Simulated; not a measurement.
# SmHfBr: from a guess to a relaxed structure

The task: take a trial cell of SmHfBr to zero force and stress.

Computed with an electronic-structure code (DFT PBE, scalar-relativistic, plane waves, PAW; 4f electrons in the core of a trivalent norm-conserving potential, unless a step's input says otherwise).

### Step 1. The structure to begin with

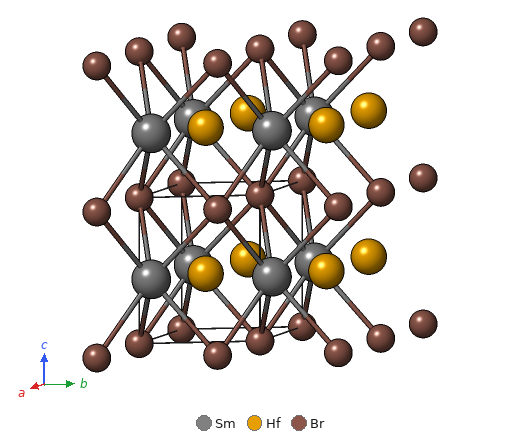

Start, viewed slightly off an axis; samarium grey, hafnium amber, bromine brown. 2×2×2 cells are drawn. Atoms on the faces are drawn again on the opposite ones.

Coordinates:

```
CELL_PARAMETERS angstrom
4.53796 0.00000 0.00000
-2.26898 3.92999 0.00000
0.00000 0.00000 5.45038
ATOMIC_POSITIONS crystal
Sm 0.66667 0.33333 0.50000
Hf 0.33333 0.66667 0.50000
Br 0.00000 0.00000 0.00000
```

Recipe of the guess: species swapped into a database cell of BaAlGe (P-6m2, No. 187), with Br on the Ba sites, Sm on the Al sites and Hf on the Ge sites. Its size is a rough estimate.

### Step 2. The guess as it stands, on a coarse mesh

input.yaml reads:

```yaml
crystal:
  lattice:
    - [4.53796346, 0.0, 0.0]
    - [-2.26898173, 3.92999164, 0.0]
    - [0.0, 0.0, 5.45038055]
  atoms:
    - { symbol: Sm, position: [0.66666667, 0.33333333, 0.5] }
    - { symbol: Hf, position: [0.33333333, 0.66666667, 0.5] }
    - { symbol: Br, position: [0.0, 0.0, 0.0] }
basis:
  ecutwfc: 690
kpoints:
  mp_grid: { grid: [6, 6, 4] }
hamiltonian:
  xc: pbe
  pseudopotentials:
    kind: paw
    paw: { Sm: "pseudopotentials/pbe/nc/lanthanide_3plus/Sm.nc.paw" }
scf:
  occupations: { method: gaussian, width: 0.1 }
  lower_state_search: "off"
output:
  forces: true
  stress: true
  eigenvalues: true
```

Launch:

```
$ dft run input.yaml --threads 1 --pin off --max-ram 2560MiB --backend cpu --events-out ev --progress --plain --runs-dir out
```

Log, cut to the lines that bear on the results:

```text
Warning: RAYON_NUM_THREADS=1 ignored (pool sized by the plan → 1); use --threads N
Sm: read from a norm-conserving record beside PAW files; such a site has no one-centre terms, and under a hybrid no exact exchange with its core (scaled_semilocal), whatever hamiltonian.pseudopotentials.frozen_core_exchange says
[...]
Pseudopotentials: kind: paw
Pseudopotential: Sm, nc, valence charge 11, recommended cutoff 680.284656 eV (normal), <dir>
Pseudopotential: Hf, paw, valence charge 26, recommended cutoff 420 eV (normal), Hf.paw
Pseudopotential: Br, paw, valence charge 7, recommended cutoff 420 eV (normal), Br.paw
Functional definition: PBE
[...]
Crystal: 3 atoms, lattice volume = 97.203 Å³
[...]
SCF iter  12: F=-19590.149422 eV  HF=-19590.149422 eV  |F-HF|=9.35e-8  |Δ(HF+E_count)|=   4.90e-7  Δρ=7.04e-6  dr2=7.77e-8  ethr=2.27e-10  ⟨swp⟩=10.4  Hψ=3332  notcnv=0
[...]
SCF converged after 12 iterations
Free energy (F): -19590.149422 eV
[...]
E sigma→0 (E₀):  -19590.133478 eV
Entropy (-TS):   -0.031890 eV (-10.630 meV/atom)
Fermi energy:    9.234830 eV
[...]
--- Forces (eV/Å), atoms counted from 1 ---
  atom   1  Sm     0.00000000    -0.00000000     0.00000000
  atom   2  Hf     0.00000000     0.00000000     0.00000000
  atom   3  Br     0.00000000     0.00000000     0.00000000
[...]
--- Stress (GPa, compression-positive) ---
       10.470452       0.000000       0.000000
        0.000000      10.470452       0.000000
        0.000000       0.000000      -4.159254
  P = ⅓ Tr σ = 5.5939 GPa (55.939 kbar)
--- Band table (eV; the first three rows and the last of 21) ---
[... band rows left out ...]
[...]
```

Run time: 10 s. Hardware: 1 thread of Arm Neoverse V2, shared host; peak memory 0.38 GiB.

From the probe: pressure 5.6 GPa, largest force 0.00 eV/Å, gap on this mesh none (metal). A guess like this is first relaxed loosely on the coarse mesh.

(Part 1 of 4 ends here.)
